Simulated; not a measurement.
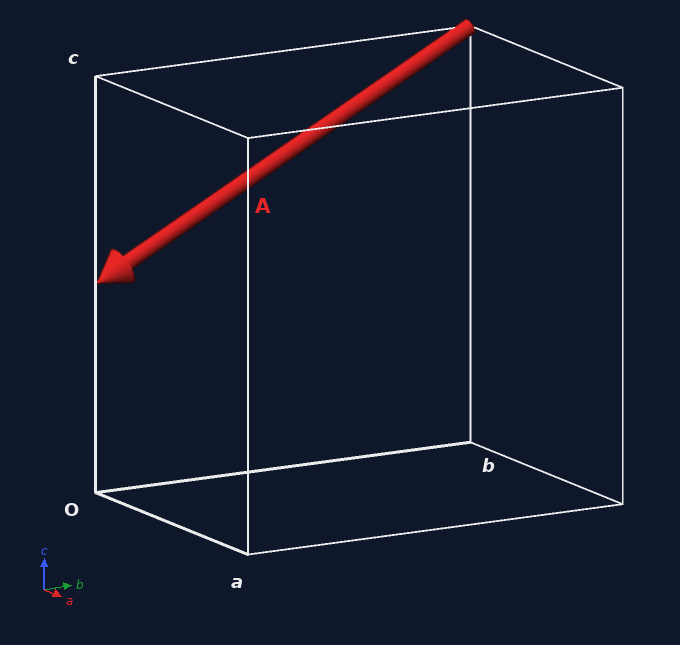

The arrow starts at a corner of the unit cell and ends on its surface; where a tip isn't a corner, dashed lines run from it parallel to the axes. Crystal: TiW, the input geometry of an electronic-structure calculation (not necessarily at equilibrium). All values are computed from the atomic coordinates in the standard setting (tolerance 0.002 Å).

a = 3.187 Å, b = 4.509 Å, c = 4.468 Å, α = 90.00°, β = 90.00°, γ = 90.00°.

Question: Give [uvw] of the arrow.

Answer: Arrow A runs from (0, 1, 1) to (0, 0, 1/2), so [0 −2 −1].

Question: How long is the vector ua + vb + wc?

Answer: 10.065 Å.

The r2SCAN single point behind this (2 atoms in its input) took 39 s of wall time on one thread (processor not recorded). The program was a development build.
